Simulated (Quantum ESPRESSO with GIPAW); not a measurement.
# Chemical-shift anisotropy of ¹¹⁹Sn in SnO₂

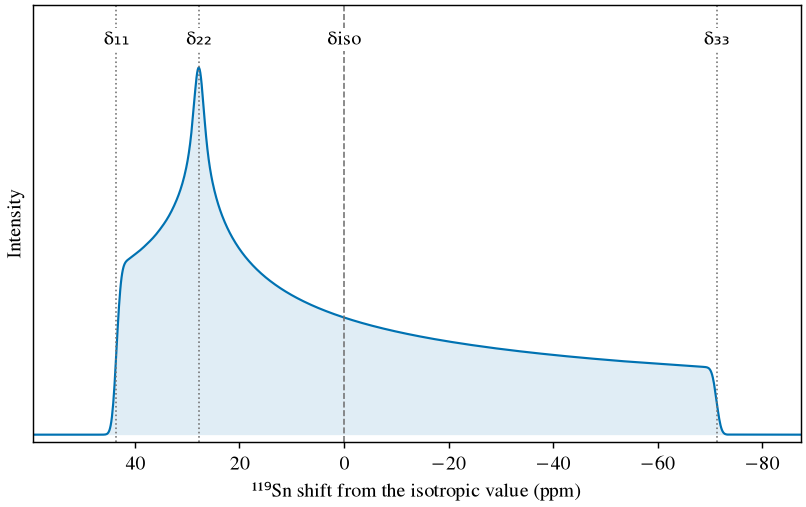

Cassiterite (SnO₂) in the tetragonal space group P4₂/mnm. The magnetic shielding tensors come from a GIPAW calculation (PBE, Quantum ESPRESSO), after the atoms had been relaxed in the given cell. The plot shows what the Sn site would give in a powder that doesn't spin, from the shielding tensor alone; couplings to other nuclei are left out, and 1.6 ppm of broadening is added. No reference line is used, so all values count from the isotropic shift.

Each Sn atom has six O at 2.05 to 2.06 Å. The pattern's two ends give δ₁₁ = 43.5 ppm and δ₃₃ = −71.3 ppm, its peak δ₂₂ = 27.8 ppm. The span is 114.8 ppm. Fast spinning at the magic angle would gather all this into one line at zero, the mean of the three. Spin–orbit coupling, which Sn would call for, is left out.

Measured cost of this study's runs, whether or not they are used above (PBE, SnO2, 6 atoms, k-mesh 9×9×14, cutoff 55 Ry), all on 4 MPI ranks of Intel Xeon Platinum 8488C (Sapphire Rapids), shared host:

| program | run | wall time |
| --- | --- | --- |
| Quantum ESPRESSO's pw.x | SCF | 84 s |
| Quantum ESPRESSO's gipaw.x | NMR shieldings | 21 min |

Each time is that of one step. Some steps read the files of earlier runs, which need not all be listed here.

[This study's Quantum ESPRESSO runs used a patched development version (8.0dev).]
